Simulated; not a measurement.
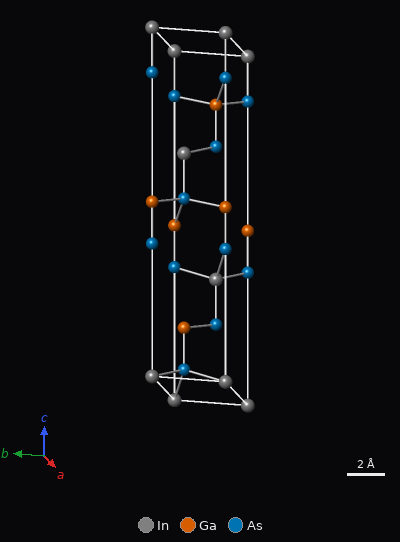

The structure as given in the input (ball-and-stick view of the cell 3 times as large as that of the calculation, set on its symmetry axes, seen at an oblique angle). An atom can appear more than once, as a periodic image. Near neighbours in the periodic cell (some may lie outside the picture): In has 4 As at 2.59 to 2.64 Å; Ga has 4 As at 2.45 to 2.52 Å; As has 3 Ga at 2.52 Å and 1 In at 2.64 Å; As has 1 Ga at 2.45 Å and 3 In at 2.59 Å.

**InGaAs₂: geometry relaxation**

System: InGaAs₂ (4 atoms in the cell).
Method: DFT r2SCAN, scalar-relativistic, plane waves, PAW, no spin polarisation.

The structure was made by swapping elements on the sites of another compound; it need not be a known phase. It belongs to a series of runs on one base structure; here: Al -> In on all its sites, cell and atoms relaxed.

## The input
```yaml
crystal:
  lattice:
    - [2.0822148138, 1.2021672833, 6.8263910141]
    - [-2.0822148138, 1.2021672833, 6.8263910141]
    - [0.0, -2.4043345666, 6.8263910141]
  atoms:
    - { symbol: In, position: [1.0005187155, 1.0005187155, 1.0005187155] }
    - { symbol: Ga, position: [0.5000640055, 0.5000640055, 0.5000640055] }
    - { symbol: As, position: [0.1296230079, 0.1296230079, 0.1296230079] }
    - { symbol: As, position: [0.6197952712, 0.6197952712, 0.6197952712] }
basis:
  ecutwfc: 500
kpoints:
  mp_grid: { grid: [12, 12, 12] }
hamiltonian:
  xc: r2scan
scf:
  occupations: { method: gaussian, width: 0.01 }
output:
  forces: true
  stress: true
  eigenvalues: true
relax:
  adjacent_minimum: "off"
  f_tol: 0.01
  max_steps: 60
  cell: { stress_tol: 0.1 }
```

Launch command:
```bash
dft run input.yaml --threads 2 --pin off --max-ram 5120MiB --backend cpu --events-out ev --progress --plain --runs-dir out
```

## Log
```
basis.fft_grid_basis auto: the FFT boxes are laid along the combinations [[1, 0, -1], [0, 1, -1], [0, 0, 1]] of the cell's own vectors, 4.164, 4.164 and 7.237 Å long. The dense box has 32×32×54 points. Along the cell's own vectors, as sized, it would have 54×54×54, 2.85 times as many. Of the 6 symmetry operations that the crystal satisfies within crystal.symmetry.tolerance (time reversal apart; of a slab, those that keep its plane) the dense box along the cell's own vectors carries 6, and the one as laid loses 4 of those. basis.fft_grid_basis: typed keeps the cell's own vectors: state it where this run's energies or levels are differenced outside the engine with another run's, or held beside a run that keeps those vectors.
Engine: dft, x86_64-unknown-linux-gnu
Pseudopotentials: kind: paw
Pseudopotential: In, paw, valence charge 13, recommended cutoff 500 eV (meta_gga), In.paw
Pseudopotential: Ga, paw, valence charge 13, recommended cutoff 500 eV (meta_gga), Ga.paw
Pseudopotential: As, paw, valence charge 15, recommended cutoff 500 eV (meta_gga), As.paw
Functional definition: r2SCAN
  parameter k0 = 0.174
  parameter k1 = 0.065
  parameter a1 = 4.9479
  exchange = r2scan_x(k0 = k0, k1 = k1, a1 = a1)
  correlation = r2scan_c
Crystal: 4 atoms, lattice volume = 102.526 Å³
Basis set: ecut = 500 eV, 2611 PW (Γ), FFT grids on a1−a3, a2−a3, a3, exchange–correlation on 128×128×216 points (64 copies of the dense FFT grid, shifted against one another)
Bands: 34, of which v1, the nominal top of the filled ones, is band 28 counted from 1 (27 counted from 0)
Symmetry: 6 space group operations
Space group: R3m (ITA 160), of the structure as read, at distance tolerance 4.7e-5 Å
k-points: 189 of 1728 (time reversal used)
Non-local potential: In, projectors of the file, l = 0: 2, l = 1: 2, l = 2: 2, l = 3: 2
Non-local potential: Ga, projectors of the file, l = 0: 2, l = 1: 2, l = 2: 3, l = 3: 1
Non-local potential: As, projectors of the file, l = 0: 2, l = 1: 2, l = 2: 3, l = 3: 1
PAW form: soft (Blöchl's): semilocal exchange-correlation on the pseudo side does not see the compensation charge
PAW frozen core: In, regenerated for the run's functional (the file was generated under x = pbe(κ = 0.804, μ = 0.2195149727645171), c = pbe(β = 0.06672455060314922))
PAW frozen core: Ga, regenerated for the run's functional (the file was generated under x = pbe(κ = 0.804, μ = 0.2195149727645171), c = pbe(β = 0.06672455060314922))
PAW frozen core: As, regenerated for the run's functional (the file was generated under x = pbe(κ = 0.804, μ = 0.2195149727645171), c = pbe(β = 0.06672455060314922))
PAW one-centre angular grid: In, 590 points (default); XC on 289 of its mesh's 2783 points in the sphere
PAW one-centre angular grid: Ga, 590 points (default); XC on 160 Gauss nodes
PAW one-centre angular grid: As, 590 points (default); XC on 160 Gauss nodes
Initial density: superposition of atomic densities (neutral atoms: chi_scale 0, normalization atom), corrected by the library's trained network
Initial wavefunctions: pseudopotential atomic-orbital guess
Functional: x = r2scan, c = r2scan; τ floored in thin density (d = 2e-4 eV/Å³)
SCF iter   1: F=—  HF=-19132.787838 eV  |F-HF|=—  |Δ(HF+E_count)|=         —  Δρ=7.05e-3  dr2=2.80e-2  dr2_τ=1.27e-2  ethr=1.77e-3  ⟨swp⟩=6.3  Hψ=26124  notcnv=0
preconditioner: auto → Resta (q_TF=auto, 2.467 Å⁻¹)  ε∞=3.1  [insulator: Δε(μ)=0.118 eV  Ē_g=15.018 eV  σ=0.010 eV  W_gap=1.00  n_scr=28 (ndim 8)  ℏωp=22.0 eV  f_vac=0.100  D(μ)=0.00/eV (n_scr^D=0)  ε∞_Penn≈3.1]
SCF iter   2: F=—  HF=-19132.800786 eV  |F-HF|=—  |Δ(HF+E_count)|=   1.29e-2  Δρ=2.30e-3  dr2=4.27e-3  dr2_τ=1.16e-4  ethr=5.00e-5  ⟨swp⟩=3.0  Hψ=14832  notcnv=0  defer=286
SCF iter   3: F=—  HF=-19132.800591 eV  |F-HF|=—  |Δ(HF+E_count)|=   1.96e-4  Δρ=1.48e-3  dr2=1.39e-3  dr2_τ=1.79e-5  ethr=7.63e-6  ⟨swp⟩=2.4  Hψ=10487  notcnv=0  defer=286
SCF iter   4: F=—  HF=-19132.800710 eV  |F-HF|=—  |Δ(HF+E_count)|=   1.19e-4  Δρ=2.75e-4  dr2=9.48e-5  dr2_τ=1.65e-6  ethr=2.49e-6  ⟨swp⟩=2.0  Hψ=10390  notcnv=0  defer=286
SCF iter   5: F=—  HF=-19132.800734 eV  |F-HF|=—  |Δ(HF+E_count)|=   2.42e-5  Δρ=8.87e-5  dr2=1.14e-5  dr2_τ=1.65e-7  ethr=1.69e-7  ⟨swp⟩=2.0  Hψ=11432  notcnv=0  defer=286
SCF iter   6: F=—  HF=-19132.800737 eV  |F-HF|=—  |Δ(HF+E_count)|=   2.58e-6  Δρ=4.04e-5  dr2=2.26e-6  dr2_τ=3.11e-8  ethr=2.04e-8  ⟨swp⟩=2.0  Hψ=11433  notcnv=0  defer=286
SCF iter   7: F=-19132.800738 eV  HF=-19132.800738 eV  |F-HF|=4.32e-8  |Δ(HF+E_count)|=   1.16e-6  Δρ=7.91e-6  dr2=8.58e-8  dr2_τ=1.54e-9  ethr=1.79e-10  ⟨swp⟩=8.0  Hψ=32030  notcnv=0
SCF 1 converged in 7 iterations: F = -19132.800738 eV  dr2 = 8.58e-8
  greatest PAW one-centre occupation: 0.999 electrons in one spin orbital (limit 2), on the As atom at site 2 (counted from 0), in its partial waves of l = 2
relax step   1: F+E_penalty+E_count = -19132.80073789 eV  Δ(F+E_penalty+E_count) = +0.000e0 eV  max|allowed force component| = 3.680e-2 eV/Å  Δτ_max = 0.0000 Å  P = -0.037 GPa  Ω = 102.526 Å³  (7 SCF iters, dr2 threshold 1.00e-7 eV, accepted)
Crystal: 4 atoms, lattice volume = 102.478 Å³
Initial density: handed on by an earlier stage of this run
Initial wavefunctions: those handed on with the density
iter 1 solved again at ethr=4.86e-8 eV; its pass at ethr=3.10e-3 eV (dr2=2.72e-5 eV) is discarded
SCF iter   1: F=—  HF=-19132.800718 eV  |F-HF|=—  |Δ(HF+E_count)|=         —  Δρ=2.23e-4  dr2=2.62e-5  dr2_τ=7.34e-5  ethr=4.86e-8  ⟨swp⟩=2.9  Hψ=30983  notcnv=0
preconditioner: auto → Resta (q_TF=auto, 2.467 Å⁻¹)  ε∞=3.2  [insulator: Δε(μ)=0.115 eV  Ē_g=14.925 eV  σ=0.010 eV  W_gap=1.00  n_scr=28 (ndim 8)  ℏωp=22.0 eV  f_vac=0.093  D(μ)=0.00/eV (n_scr^D=0)  ε∞_Penn≈3.2]
SCF iter   2: F=—  HF=-19132.800829 eV  |F-HF|=—  |Δ(HF+E_count)|=   1.11e-4  Δρ=1.18e-4  dr2=6.45e-6  dr2_τ=9.51e-8  ethr=4.67e-8  ⟨swp⟩=2.0  Hψ=9836  notcnv=0
SCF iter   3: F=—  HF=-19132.800830 eV  |F-HF|=—  |Δ(HF+E_count)|=   8.60e-7  Δρ=4.18e-5  dr2=1.24e-6  dr2_τ=1.71e-8  ethr=1.15e-8  ⟨swp⟩=2.1  Hψ=9855  notcnv=0
SCF iter   4: F=—  HF=-19132.800830 eV  |F-HF|=—  |Δ(HF+E_count)|=   4.60e-7  Δρ=8.52e-6  dr2=8.40e-8  dr2_τ=2.00e-9  ethr=1.51e-10  ⟨swp⟩=3.2  Hψ=26707  notcnv=0
SCF iter   5: F=-19132.800830 eV  HF=-19132.800830 eV  |F-HF|=1.00e-9  |Δ(HF+E_count)|=   2.12e-8  Δρ=4.13e-6  dr2=1.92e-8  dr2_τ=2.86e-10  ethr=1.50e-10  ⟨swp⟩=4.0  Hψ=22026  notcnv=0
SCF 2 converged in 5 iterations: F = -19132.800830 eV  dr2 = 1.92e-8
relax step   2: F+E_penalty+E_count = -19132.80083028 eV  Δ(F+E_penalty+E_count) = -9.239e-5 eV  max|allowed force component| = 1.930e-3 eV/Å  Δτ_max = 0.0027 Å  P = -0.009 GPa  Ω = 102.478 Å³  energy of the carried Pulay correction = +7.597e-6 eV  (5 SCF iters, dr2 threshold 8.46e-8 eV, accepted)
Initial wavefunctions: pseudopotential atomic-orbital guess (no wavefunctions were taken with the density)
iter 1 solved again at ethr=1.51e-7 eV; its pass at ethr=3.10e-3 eV (dr2=8.45e-5 eV) is discarded
SCF iter   1: F=—  HF=-19132.800823 eV  |F-HF|=—  |Δ(HF+E_count)|=         —  Δρ=3.77e-6  dr2=1.83e-8  dr2_τ=5.68e-10  ethr=1.51e-7  ⟨swp⟩=3.0  Hψ=40941  notcnv=0
eigensolver tolerance schedule: the retry pair's looser diagonalisation over-reported the residual by 4628.38 of it (diagonalisation noise at 0.29 of the residual, at the tolerance the schedule requests for it); recorded, not acted on — ethr = c·dr2/N_el stays at c = 1.0e-1
preconditioner: auto → Resta (q_TF=auto, 2.467 Å⁻¹)  ε∞=3.2  [insulator: Δε(μ)=0.113 eV  Ē_g=14.925 eV  σ=0.010 eV  W_gap=1.00  n_scr=28 (ndim 8)  ℏωp=22.0 eV  f_vac=0.093  D(μ)=0.00/eV (n_scr^D=0)  ε∞_Penn≈3.2]
SCF iter   2: F=—  HF=-19132.800822 eV  |F-HF|=—  |Δ(HF+E_count)|=   1.59e-6  Δρ=2.35e-6  dr2=7.32e-9  dr2_τ=1.08e-10  ethr=3.26e-11  ⟨swp⟩=3.1  Hψ=14763  notcnv=0
SCF iter   3: F=—  HF=-19132.800822 eV  |F-HF|=—  |Δ(HF+E_count)|=   5.23e-9  Δρ=1.02e-6  dr2=1.23e-9  dr2_τ=3.16e-11  ethr=1.31e-11  ⟨swp⟩=2.0  Hψ=9828  notcnv=0
SCF iter   4: F=—  HF=-19132.800822 eV  |F-HF|=—  |Δ(HF+E_count)|=  2.44e-10  Δρ=3.97e-7  dr2=2.09e-10  dr2_τ=3.82e-12  ethr=2.19e-12  ⟨swp⟩=2.0  Hψ=11718  notcnv=0
SCF iter   5: F=-19132.800822 eV  HF=-19132.800822 eV  |F-HF|=1.46e-11  |Δ(HF+E_count)|=  9.46e-11  Δρ=1.71e-7  dr2=1.81e-11  dr2_τ=5.32e-13  ethr=1.00e-12  ⟨swp⟩=4.0  Hψ=21984  notcnv=0
SCF 3 converged in 5 iterations: F = -19132.800822 eV  dr2 = 1.81e-11
relax step   3: F+E_penalty+E_count = -19132.80082153 eV  Δ(F+E_penalty+E_count) = +8.758e-6 eV  max|allowed force component| = 1.960e-3 eV/Å  Δτ_max = 0.0000 Å  P = -0.009 GPa  Ω = 102.478 Å³  stress off target by 4.73e-2 GPa  SCF on the basis re-selected at this cell (its energy is not comparable with the rows above)  (5 SCF iters)
```

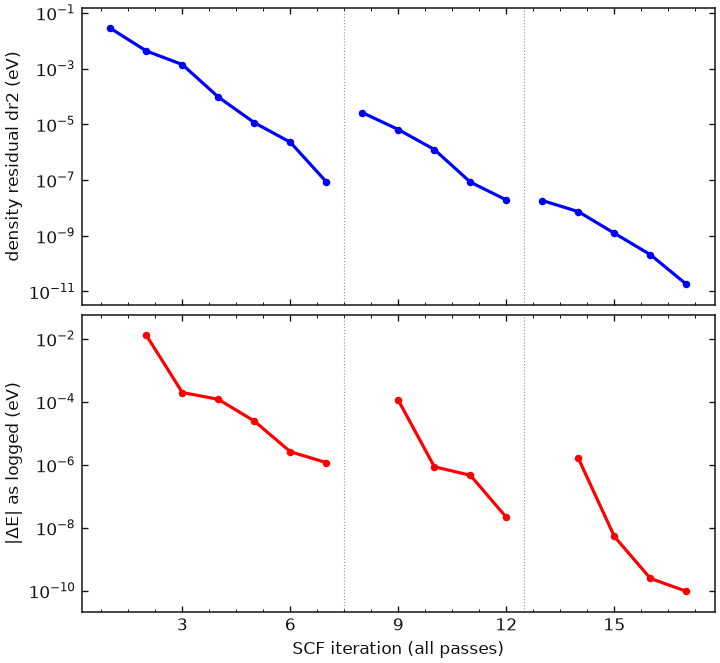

Convergence of the self-consistent field: density residual dr2 and size of the energy change against the SCF iteration. The dotted lines part the SCF passes of the relaxation: geometry steps, rejected trials and re-solves on a re-selected basis. The passes take 7, 5 and 5 iterations.

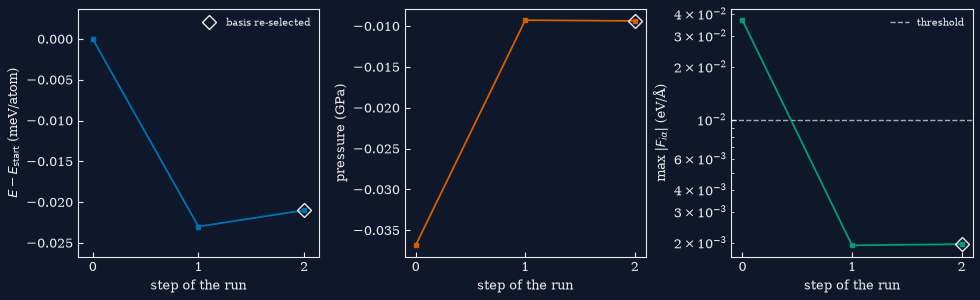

Progress of the relaxation, step by step (the first geometry is step 0 here and step 1 in the log). No atom moves by more than 0.005 Å relative to the cell. Distances before and after: Ga2–As4 2.452 → 2.448 Å. The space group stays R3m (No. 160). Over 1 geometry step the energy falls by next to nothing (0.0 meV per atom). The largest force component goes from 0.037 to 0.002 eV/Å. Pressure: −0.04 GPa at the start and −0.01 GPa at the end. A last SCF at the same geometry on a re-selected plane-wave basis shifts the energy by +0.0 meV per atom. (Atoms are counted from 1 in the order of the input.)

```
basis re-selected at this cell: Δ(F+E_penalty+E_count) = +8.758e-6 eV, ΔP = -0.000 GPa vs the last step (what re-selecting the basis moved, of the pressure what is left beyond the Pulay correction that the steps carried, after the strain that the cell walked since its last selection, with what the two solves' SCF thresholds leave and, on support functions, any second-order correction that the steps lacked; it is no measure of the basis error at this ecutwfc). This SCF's stress stands 4.73e-2 GPa from its target on what of the cell is left free (relax.cell.stress_tol is 1.00e-1 GPa) and its largest allowed force component is 1.96e-3 eV/Å (relax.f_tol is 1.00e-2 eV/Å): within both
SCF converged after 5 iterations
Free energy (F): -19132.800822 eV
Harris-Foulkes:  -19132.800822 eV  (|F-HF|=1.46e-11)
Internal energy: -19132.800822 eV  (E = F + TS)
E sigma→0 (E₀):  -19132.800822 eV
Fermi energy:    7.654233 eV
--- Per-component energies (eV) ---
  E_band       = -675.212114
  E_kinetic    = 564.248034
  E_local      = -7294.160571  (includes V_loc(G=0)·N_el)
  E_nonlocal   = -544.812875
  E_hartree    = 3607.348530
  E_xc         = -411.048875
  E_vxc        = -333.998815  (∫ρ·V_xc dr)
  E_paw        = -9885.366152  (= ΣΔE_a)
  E_vpaw       = -300.453827  (= ΣTr[D̂ρ^β])
  E_aug_tail   = -0.000045  (compensation charges beyond the density's cutoff)
  E_vtau       = 19.268773  (kinetic-family band-sum trace: ∫τ·v_τ [+ j·A + Jᵃ·Aᵃ] dr)
  E_ewald      = -5166.406528
  E_core_change = -2.602340  (= ΣΔE_core)
  E_smearing   = -0.000000  (= −TS)
  E_closure    = 0.000000  (closes the sum)
  Σ components = -19132.800822   (vs F -19132.800822, Δ=0.00e0)
--- Forces (eV/Å), atoms counted from 1 ---
  atom   1  In     0.00000000     0.00000000    -0.00182738
  atom   2  Ga     0.00000000     0.00000000     0.00196017
  atom   3  As    -0.00000000     0.00000000     0.00153660
  atom   4  As    -0.00000000    -0.00000000    -0.00166860
  max |Σ_I F_I| component: 7.90e-7 eV/Å
--- Stress (GPa, compression-positive) ---
        0.009614       0.000000       0.000000
        0.000000       0.009614       0.000000
        0.000000       0.000000      -0.047314
  P = ⅓ Tr σ = -0.0094 GPa (-0.094 kbar)
--- Band table (eV; the first three rows and the last of 189) ---
  k-point 0: bands = ["-28.3400", "-28.3400", "-28.3348", "-28.3277", "-28.3277", "-28.0204", "-28.0125", "-28.0125", "-27.9989", "-27.9989", "-7.8206", "-7.7592", "-7.7592", "-7.7010", "-7.7010", "-7.3690", "-7.3040", "-7.3040", "-7.1731", "-7.1731", "-5.0981", "-3.4498", "1.2336", "6.3607", "6.3607", "7.3628", "7.5974", "7.5974", "7.7105", "9.0189", "11.5755", "11.5755", "11.6428", "12.6552"]
  k-point 1: bands = ["-28.3400", "-28.3400", "-28.3348", "-28.3277", "-28.3277", "-28.0204", "-28.0125", "-28.0124", "-27.9989", "-27.9988", "-7.8204", "-7.7617", "-7.7577", "-7.7016", "-7.7008", "-7.3716", "-7.3063", "-7.3001", "-7.1753", "-7.1728", "-5.0257", "-3.4041", "1.2739", "5.7132", "6.2693", "6.6131", "7.3135", "7.4316", "8.5983", "9.5279", "11.4425", "11.8176", "11.8698", "12.4674"]
  k-point 2: bands = ["-28.3401", "-28.3398", "-28.3347", "-28.3278", "-28.3277", "-28.0203", "-28.0125", "-28.0124", "-27.9989", "-27.9987", "-7.8202", "-7.7680", "-7.7536", "-7.7033", "-7.7003", "-7.3845", "-7.3063", "-7.2899", "-7.1808", "-7.1714", "-4.8151", "-3.2771", "1.3712", "4.7088", "5.4650", "6.0438", "6.9684", "7.0441", "9.4173", "10.2300", "11.2352", "12.1945", "12.4188", "12.7039"]
  k-point 188: bands = ["-28.3400", "-28.3400", "-28.3348", "-28.3277", "-28.3277", "-28.0204", "-28.0125", "-28.0125", "-27.9989", "-27.9989", "-7.8177", "-7.7586", "-7.7586", "-7.7005", "-7.7005", "-7.3789", "-7.3049", "-7.3049", "-7.1733", "-7.1733", "-4.5779", "-4.2797", "3.3597", "3.7278", "6.5934", "6.5934", "7.1893", "7.1893", "8.5135", "9.8110", "12.0962", "12.0962", "12.6787", "12.8819"]
--- Relaxed structure (2 steps of the walk, 2 accepted, 1 SCFs on fresh bases) ---
  F+E_penalty+E_count = -19132.80082153 eV   max|allowed force component| = 1.960e-3 eV/Å   (the final SCF, on the basis selected at the relaxed cell)
  cell:  # Å, volume = 102.4778 Å³
    - [2.081298590727495, 1.2016383016205083, 6.829207793814365]
    - [-2.081298590727495, 1.2016383016205083, 6.829207793814365]
    - [5.433315338088541e-20, -2.4032766032410167, 6.829207793814365]
  atoms:
    - { symbol: In, position: [1.0005681323495714, 1.0005681323495714, 1.0005681323495714] }
    - { symbol: Ga, position: [0.5001826666009552, 0.5001826666009552, 0.5001826666009552] }
    - { symbol: As, position: [0.1295854440803743, 0.1295854440803743, 0.1295854440803743] }
    - { symbol: As, position: [0.6196647570690986, 0.6196647570690986, 0.6196647570690986] }
```

## Trajectory as extended XYZ (Å, eV, eV/Å), 3 frames, from step=1 to step=3
```
4
Lattice="2.0822 1.2022 6.8264 -2.0822 1.2022 6.8264 0.0000 -2.4043 6.8264" Properties=species:S:1:pos:R:3:forces:R:3 step=1 energy=-19132.80074 pressure_GPa=-0.04
In    0.0000    0.0000   20.4898    0.0000   0.0000   0.0088
Ga    0.0000    0.0000   10.2409    0.0000   0.0000   0.0358
As    0.0000    0.0000    2.6546    0.0000   0.0000  -0.0077
As    0.0000    0.0000   12.6929    0.0000   0.0000  -0.0368
4
Lattice="2.0813 1.2016 6.8292 -2.0813 1.2016 6.8292 0.0000 -2.4033 6.8292" Properties=species:S:1:pos:R:3:forces:R:3 step=2 energy=-19132.80083 pressure_GPa=-0.01
In    0.0000    0.0000   20.4993    0.0000   0.0000  -0.0018
Ga    0.0000    0.0000   10.2476    0.0000   0.0000   0.0019
As    0.0000    0.0000    2.6549    0.0000   0.0000   0.0015
As    0.0000    0.0000   12.6955    0.0000   0.0000  -0.0016
4
Lattice="2.0813 1.2016 6.8292 -2.0813 1.2016 6.8292 0.0000 -2.4033 6.8292" Properties=species:S:1:pos:R:3:forces:R:3 step=3 energy=-19132.80082 pressure_GPa=-0.01
In    0.0000    0.0000   20.4993    0.0000   0.0000  -0.0018
Ga    0.0000    0.0000   10.2476    0.0000   0.0000   0.0020
As    0.0000    0.0000    2.6549    0.0000   0.0000   0.0015
As    0.0000    0.0000   12.6955    0.0000   0.0000  -0.0017
```

## Summary

| quantity | value |
| --- | --- |
| outcome | converged |
| space group (tolerance 0.01 Å) | R3m (160) |
| electrons treated | 56 |
| free energy | −19132.8008 eV |
| Fermi energy | 7.654 eV |
| gap on the k-point mesh | 0.11 eV |
| pressure | −0.01 GPa |
| final volume | 102.48 Å³ |
| largest force (length of the vector) at the end | 0.002 eV/Å |
| final cell | a = 7.240 Å, b = 7.240 Å, c = 7.240 Å, α = 33.41°, β = 33.41°, γ = 33.41° |
| hardware | 2 threads of AMD EPYC (Zen 3), 189 GiB of memory available, shared host |
| wall time | 11 min (CPU time 17 min) |
| peak memory | 1.1 GiB |
